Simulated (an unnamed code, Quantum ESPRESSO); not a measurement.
# CaSe (Fm-3m): third-order response

Which lines does CaSe (Fm-3m) show in Raman and infrared spectra?

Main program and level: Quantum ESPRESSO 8.0 development, patched; DFT LDA, scalar-relativistic, plane waves, PseudoDojo norm-conserving pseudopotentials.

The database entry behind the starting cell differs from later determinations by our own check (0.1 to 0.3 % short, probably kX units), so it need not match the best structure at ambient conditions.

**1. The starting structure**

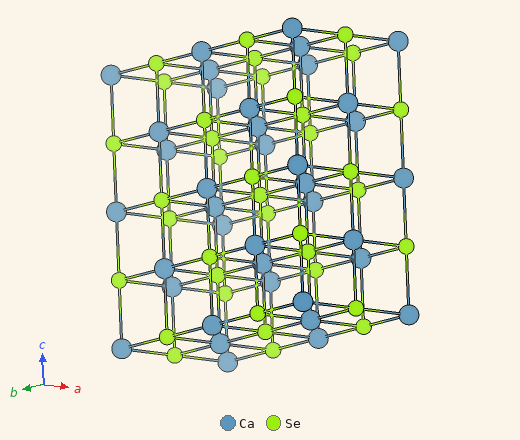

Start, viewed from a free direction; calcium blue, selenium green. 1×2×2 cells are drawn. This picture shows the conventional cell, with its axes. Some periodic images of atoms are drawn too.

Structure file:

```
Ca Se
1.0
    -2.95600    0.00000    2.95600
     0.00000    2.95600    2.95600
    -2.95600    2.95600    0.00000
Ca Se
1 1
Cartesian
  0.0000 0.0000 0.0000
  -2.9560 2.9560 2.9560
```

**2. A probe with smearing**

Before anything dear is run, a loose run with smearing shows whether this is a metal and how far the cell is from rest.

The input, probe.in:

```
&CONTROL
  calculation = 'scf'
  prefix      = 'x'
  outdir      = './tmp'
  pseudo_dir  = './pseudo'
  tprnfor     = .true.
  tstress     = .true.
  verbosity   = 'high'
/
&SYSTEM
  ibrav       = 2
  celldm(1)   = 11.17206085
  nat         = 2
  ntyp        = 2
  ecutwfc     = 86.0
  occupations = 'smearing'
  smearing    = 'gaussian'
  degauss     = 0.01
/
&ELECTRONS
  conv_thr         = 1.0d-07
  mixing_beta      = 0.7
  electron_maxstep = 100
/
ATOMIC_SPECIES
 Ca     40.0780  Ca.upf
 Se     78.9710  Se.upf
ATOMIC_POSITIONS crystal
 Ca     0.000000000   0.000000000   0.000000000
 Se     0.500000000   0.500000000   0.500000000
K_POINTS automatic
 6 6 6 0 0 0
```

Run with:

```console
$ OMP_NUM_THREADS=1 mpirun -n 4 pw.x -nk 4 -in probe.in > probe.out
```

The log of the run:

```text
[banners, grids, parts of the stress and lines that vanish by symmetry left out]
Program PWSCF v.8.0dev
     bravais-lattice index     =            2
     lattice parameter (alat)  =      11.1721  a.u.
[...]
kinetic-energy cutoff     =      86.0000  Ry
     charge density cutoff     =     344.0000  Ry
     scf convergence threshold =      1.0E-07
[...]
Exchange-correlation= SLA-PW-NOGX-NOGC
                           (   1   4   0   0   0   0   0)
[...]
48 Sym. Ops., with inversion, found
[...]
(     0          1          0      )
                  (     0          0          1      )
[...]
(  0.0000000  1.0000000  0.0000000 )
                  (  0.0000000  0.0000000  1.0000000 )
[...]
(     1          0         -1      )
                  (     0          0         -1      )
[...]
(  0.0000000 -1.0000000  0.0000000 )
[...]
(     0          1         -1      )
                  (     0          1          0      )
[...]
( -1.0000000  0.0000000  0.0000000 )
                  (  0.0000000  1.0000000  0.0000000 )
[...]
number of k points=    16  Gaussian smearing, width (Ry)=  0.0100
[...]
End of self-consistent calculation
[...]
the Fermi energy is     8.4582 ev
!    total energy              =    -320.01915076 Ry
[...]
convergence has been achieved in   7 iterations
[...]
atom    1 type  1   force =     0.00000000    0.00000000    0.00000000
     atom    2 type  2   force =     0.00000000    0.00000000    0.00000000
[...]
Total force =     0.000000     Total SCF correction =     0.000000
[...]
total   stress  (Ry/bohr**3)                   (kbar)     P=      -31.61
[...]
XML data file, charge density, pseudopotentials, collected wavefunctions

   JOB DONE.
```

It took 5.8 s on 4 MPI ranks of Intel Xeon Platinum 8375C at 2.90GHz (Ice Lake), shared host; 22 s of CPU time.

This step gave:

| Item | Value |
| --- | --- |
| volume per atom | 25.83 Å³ |
| pressure | -3.161 GPa |
| gap on the k-mesh | 1.875 eV |

A gap of 1.9 eV opens on this mesh, so the crystal is taken as an insulator; the start stands at -3.2 GPa.

**3. Relaxing the cell and atoms**

The relaxation runs at a cutoff a fifth above that of the response, since stress converges more slowly with the basis than frequencies do. Forces and stress are brought to rest with tight thresholds.

The input, relax.in:

```
&CONTROL
  calculation   = 'vc-relax'
  prefix        = 'x'
  outdir        = './tmp'
  pseudo_dir    = './pseudo'
  tprnfor       = .true.
  tstress       = .true.
  forc_conv_thr = 2.0d-05
  etot_conv_thr = 1.0d-07
  nstep         = 40
/
&SYSTEM
  ibrav       = 2
  celldm(1)   = 11.17206085
  nat         = 2
  ntyp        = 2
  ecutwfc     = 103
  occupations = 'fixed'
  nbnd        = 15
/
&ELECTRONS
  conv_thr         = 1.0d-11
  mixing_beta      = 0.7
  electron_maxstep = 100
/
&IONS
/
&CELL
  press_conv_thr = 0.2
/
ATOMIC_SPECIES
 Ca     40.0780  Ca.upf
 Se     78.9710  Se.upf
ATOMIC_POSITIONS crystal
 Ca     0.000000000   0.000000000   0.000000000
 Se     0.500000000   0.500000000   0.500000000
K_POINTS automatic
 8 8 8 0 0 0
```

Run with:

```console
$ OMP_NUM_THREADS=1 mpirun -n 4 pw.x -nk 4 -in relax.in > relax.out
```

The log of the run:

```text
[banners, grids, parts of the stress and lines that vanish by symmetry left out]
[banner, memory and clock lines left out]
Program PWSCF v.8.0dev

[...]
kinetic-energy cutoff     =     103.0000  Ry
     charge density cutoff     =     412.0000  Ry
     scf convergence threshold =      1.0E-11
[...]
energy convergence thresh.=      1.0E-07
     force convergence thresh. =      2.0E-05
     press convergence thresh. =      2.0E-01
     Exchange-correlation= SLA-PW-NOGX-NOGC
                           (   1   4   0   0   0   0   0)
[...]
48 Sym. Ops., with inversion, found
[...]
number of k points=    29
[...]
c_bands: 2 eigenvalues not converged on the other pools
[...]
c_bands:  1 eigenvalues not converged
[...]
c_bands:  1 eigenvalues not converged
[...]
End of self-consistent calculation
[...]
highest occupied, lowest unoccupied level (ev):     7.1466    9.0224
!    total energy              =    -320.01925648 Ry
[...]
convergence has been achieved in  11 iterations
[...]
atom    1 type  1   force =     0.00000000    0.00000000   -0.00000000
     atom    2 type  2   force =     0.00000000    0.00000000    0.00000000
     Total force =     0.000000     Total SCF correction =     0.000000
[...]
total   stress  (Ry/bohr**3)                   (kbar)     P=      -31.56
[...]
number of bfgs steps    =   0
[...]
CELL_PARAMETERS (alat= 11.17206085)
[...]
ATOMIC_POSITIONS (crystal)
Ca              -0.0000000000        0.0000000000        0.0000000000
Se               0.5000000000        0.5000000000        0.5000000000
[...]
New effective cutoffs (rho, wfc):  415.63  104.11
[...]
End of self-consistent calculation
[...]
highest occupied, lowest unoccupied level (ev):     7.3396    9.1760
!    total energy              =    -320.02031657 Ry
[...]
convergence has been achieved in   9 iterations
[...]
atom    1 type  1   force =     0.00000000    0.00000000   -0.00000000
     atom    2 type  2   force =    -0.00000000   -0.00000000   -0.00000000
     Total force =     0.000000     Total SCF correction =     0.000000
[...]
total   stress  (Ry/bohr**3)                   (kbar)     P=      -24.24
[...]
number of bfgs steps    =   1
[...]
CELL_PARAMETERS (alat= 11.17206085)
[...]
ATOMIC_POSITIONS (crystal)
Ca              -0.0000000000        0.0000000000        0.0000000000
Se               0.5000000000        0.5000000000        0.5000000000
[...]
New effective cutoffs (rho, wfc):  422.44  105.81
[...]
End of self-consistent calculation
[...]
highest occupied, lowest unoccupied level (ev):     7.6379    9.4113
!    total energy              =    -320.02134569 Ry
[...]
convergence has been achieved in   8 iterations
[...]
atom    1 type  1   force =     0.00000000    0.00000000    0.00000000
     atom    2 type  2   force =    -0.00000000   -0.00000000   -0.00000000
     Total force =     0.000000     Total SCF correction =     0.000000
[...]
total   stress  (Ry/bohr**3)                   (kbar)     P=      -12.17
[...]
number of bfgs steps    =   2
[...]
CELL_PARAMETERS (alat= 11.17206085)
[...]
ATOMIC_POSITIONS (crystal)
[...]
New effective cutoffs (rho, wfc):  429.24  107.52
[...]
c_bands: 1 eigenvalues not converged on the other pools
[...]
End of self-consistent calculation
[...]
highest occupied, lowest unoccupied level (ev):     7.9392    9.6468
!    total energy              =    -320.02165434 Ry
[...]
convergence has been achieved in  12 iterations
[...]
atom    1 type  1   force =     0.00000000    0.00000000    0.00000000
     atom    2 type  2   force =     0.00000000    0.00000000    0.00000000
     Total force =     0.000000     Total SCF correction =     0.000000
[...]
total   stress  (Ry/bohr**3)                   (kbar)     P=        0.99
[...]
number of bfgs steps    =   3
[...]
CELL_PARAMETERS (alat= 11.17206085)
[...]
ATOMIC_POSITIONS (crystal)
[...]
New effective cutoffs (rho, wfc):  428.73  107.39
[...]
c_bands: 1 eigenvalues not converged on the other pools
[...]
End of self-consistent calculation
[...]
highest occupied, lowest unoccupied level (ev):     7.9165    9.6291
!    total energy              =    -320.02165624 Ry
[...]
convergence has been achieved in   9 iterations
[...]
atom    1 type  1   force =     0.00000000    0.00000000    0.00000000
     atom    2 type  2   force =     0.00000000    0.00000000    0.00000000
     Total force =     0.000000     Total SCF correction =     0.000000
[...]
total   stress  (Ry/bohr**3)                   (kbar)     P=       -0.04
[...]
number of bfgs steps    =   4
[...]
small trust_radius: resetting bfgs history
[...]
CELL_PARAMETERS (alat= 11.17206085)
[...]
ATOMIC_POSITIONS (crystal)
[...]
New effective cutoffs (rho, wfc):  428.74  107.39
[...]
End of self-consistent calculation
[...]
highest occupied, lowest unoccupied level (ev):     7.9167    9.6293
!    total energy              =    -320.02165624 Ry
[...]
convergence has been achieved in   3 iterations
[...]
atom    1 type  1   force =    -0.00000000   -0.00000000   -0.00000000
     atom    2 type  2   force =    -0.00000000   -0.00000000   -0.00000000
     Total force =     0.000000     Total SCF correction =     0.000000
[...]
total   stress  (Ry/bohr**3)                   (kbar)     P=       -0.03
[...]
bfgs converged in   6 scf cycles and   5 bfgs steps
[...]
End of BFGS Geometry Optimization
     Final enthalpy           =    -320.0216562369 Ry
     File ./tmp/x.bfgs deleted, as requested
[...]
CELL_PARAMETERS (alat= 11.17206085)
[...]
ATOMIC_POSITIONS (crystal)
Ca              -0.0000000000        0.0000000000       -0.0000000000
Se               0.5000000000        0.5000000000        0.5000000000
[...]
Final scf calculation at the relaxed structure.
[...]
kinetic-energy cutoff     =     103.0000  Ry
     charge density cutoff     =     412.0000  Ry
     scf convergence threshold =      1.0E-13
[...]
press convergence thresh. =      2.0E-01
     Exchange-correlation= SLA-PW-NOGX-NOGC
                           (   1   4   0   0   0   0   0)
[...]
48 Sym. Ops., with inversion, found
[...]
number of k points=    29
[...]
c_bands: 1 eigenvalues not converged on the other pools
[...]
c_bands:  1 eigenvalues not converged
[...]
End of self-consistent calculation
[...]
highest occupied, lowest unoccupied level (ev):     7.9167    9.6293
!    total energy              =    -320.02164903 Ry
[...]
convergence has been achieved in  12 iterations
[...]
atom    1 type  1   force =     0.00000000    0.00000000   -0.00000000
     atom    2 type  2   force =    -0.00000000   -0.00000000    0.00000000
     Total force =     0.000000     Total SCF correction =     0.000000
[...]
total   stress  (Ry/bohr**3)                   (kbar)     P=       -0.02
[...]
XML data file, charge density, pseudopotentials, collected wavefunctions
```

It took 72 s on 4 MPI ranks.

Step by step:

```
step  energy less that of the first step (eV)  largest force (eV/Å)  pressure (GPa)  volume (Å³)
   1                                   0.0000                0.0000           -3.16        51.66
   2                                  -0.0144                0.0000           -2.42        50.83
   3                                  -0.0284                0.0000           -1.22        49.61
   4                                  -0.0326                0.0000            0.10        48.43
   5                                  -0.0327                0.0000            0.00        48.52
   6                                  -0.0327                0.0000            0.00        48.52
   7                                  -0.0326                0.0000            0.00        48.52
```

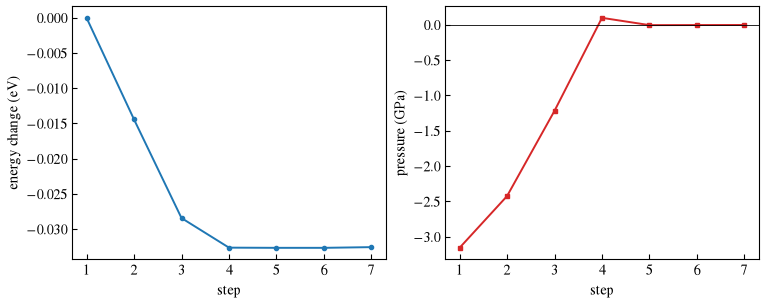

Energy and pressure along the relaxation.

```
conventional cell, symmetrised  before  after  change
                         a (Å)   5.912  5.790  -2.1 %
                         b (Å)   5.912  5.790  -2.1 %
                         c (Å)   5.912  5.790  -2.1 %
              volume (Å³/atom)   25.83  24.26  -6.1 %
```

Final coordinates:

```cif
data_structure
_symmetry_space_group_name_H-M 'P 1'
_symmetry_Int_Tables_number 1
_cell_length_a 4.0940
_cell_length_b 4.0940
_cell_length_c 4.0940
_cell_angle_alpha 60.000
_cell_angle_beta 60.000
_cell_angle_gamma 60.000
_cell_volume 48.52
loop_
_atom_site_label
_atom_site_type_symbol
_atom_site_fract_x
_atom_site_fract_y
_atom_site_fract_z
_atom_site_occupancy
Ca1 Ca 0.00000 0.00000 0.00000 1
Se2 Se 0.50000 0.50000 0.50000 1
```

The last row of the table of steps is pw.x's closing run on a basis chosen anew for the final cell, so its energy can jump.

Numbers from this step:

- volume per atom: 24.26 Å³
- pressure: -0.002 GPa
- gap on the k-mesh: 1.713 eV

The volume changes by -6.1 % from the cell with which this run began.

**4. Self-consistent run for the response**

The response is built on this ground state, so it is converged far tighter than an energy would need. With a gap, occupations are fixed, which also allows the response to an electric field.

The input, scf.in:

```
&CONTROL
  calculation = 'scf'
  prefix      = 'x'
  outdir      = './tmp'
  pseudo_dir  = './pseudo'
  tprnfor     = .true.
  tstress     = .true.
/
&SYSTEM
  ibrav       = 2
  celldm(1)   = 10.94099425
  nat         = 2
  ntyp        = 2
  ecutwfc     = 86.0
  occupations = 'fixed'
  nbnd        = 15
/
&ELECTRONS
  conv_thr         = 1.0d-12
  mixing_beta      = 0.7
  electron_maxstep = 100
/
ATOMIC_SPECIES
 Ca     40.0780  Ca.upf
 Se     78.9710  Se.upf
ATOMIC_POSITIONS crystal
 Ca     0.000000000   0.000000000   0.000000000
 Se     0.500000000   0.500000000   0.500000000
K_POINTS automatic
 8 8 8 0 0 0
```

Run with:

```console
$ OMP_NUM_THREADS=1 mpirun -n 4 pw.x -nk 4 -in scf.in > scf.out
```

The log of the run:

```text
[banners, grids, parts of the stress and lines that vanish by symmetry left out]
[banner, memory and clock lines left out]
Program PWSCF v.8.0dev

[...]
kinetic-energy cutoff     =      86.0000  Ry
     charge density cutoff     =     344.0000  Ry
     scf convergence threshold =      1.0E-12
[...]
Exchange-correlation= SLA-PW-NOGX-NOGC
                           (   1   4   0   0   0   0   0)
[...]
48 Sym. Ops., with inversion, found
[...]
number of k points=    29
[...]
c_bands: 1 eigenvalues not converged on the other pools
[...]
c_bands: 1 eigenvalues not converged on the other pools
[...]
c_bands: 1 eigenvalues not converged on the other pools
[...]
End of self-consistent calculation
[...]
highest occupied, lowest unoccupied level (ev):     7.9167    9.6293
!    total energy              =    -320.02161864 Ry
[...]
convergence has been achieved in  12 iterations
[...]
atom    1 type  1   force =     0.00000000    0.00000000    0.00000000
     atom    2 type  2   force =    -0.00000000   -0.00000000   -0.00000000
     Total force =     0.000000     Total SCF correction =     0.000000
[...]
total   stress  (Ry/bohr**3)                   (kbar)     P=       -0.04
[...]
XML data file, charge density, pseudopotentials, collected wavefunctions
```

Wall time 11 s (4 MPI ranks).

Numbers from this step:

```
pressure : -0.004 GPa
```

The cell stands at -0.004 GPa, close enough for phonons.

[end of part 1 of 3]

[Host names and launcher messages were left out of these logs when they were recorded.]

[Logs are printed without paths, hosts, clocks, repeated set-up lines and the standing remarks that a program may print on its own settings, such as how far it seeks lower states.]

[Hosts, paths, dates, database ids (printed as entryN), source tags and the programs' standing remarks are cut or masked in the printed files.]
